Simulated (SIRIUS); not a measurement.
```
Nb Si
1.0
     4.22000    0.00000    0.00000
     0.00000    4.22000    0.00000
     0.00000    0.00000    4.22000
Nb Si
3 1
Direct
  0.50000 0.50000 0.00000
  0.50000 0.00000 0.50000
  0.00000 0.50000 0.50000
  0.00000 0.00000 0.00000
```

Space group Pm-3m.

Method: Kohn-Sham DFT of a periodic cell, PBEsol, all-electron FP-LAPW in SIRIUS.

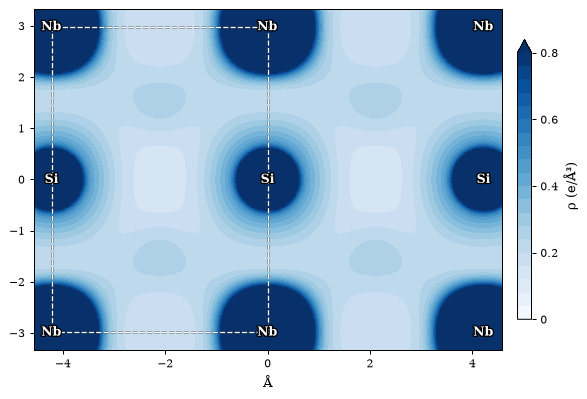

Nb3Si. Total electron density on the (110) plane of the conventional cell.

Q: Read the bonding off the picture.

A: The plane passes through Nb and Si nuclei.
Nb–Si (2.98 Å): ρ is about 0.21 e/Å³ halfway.
Between the atoms the lowest density in this plane is 0.13 e/Å³.

The PBEsol single point behind this (4 atoms in its input) needed 1.8 min (wall time) on one thread of Arm Neoverse V1. The host was shared with other jobs.
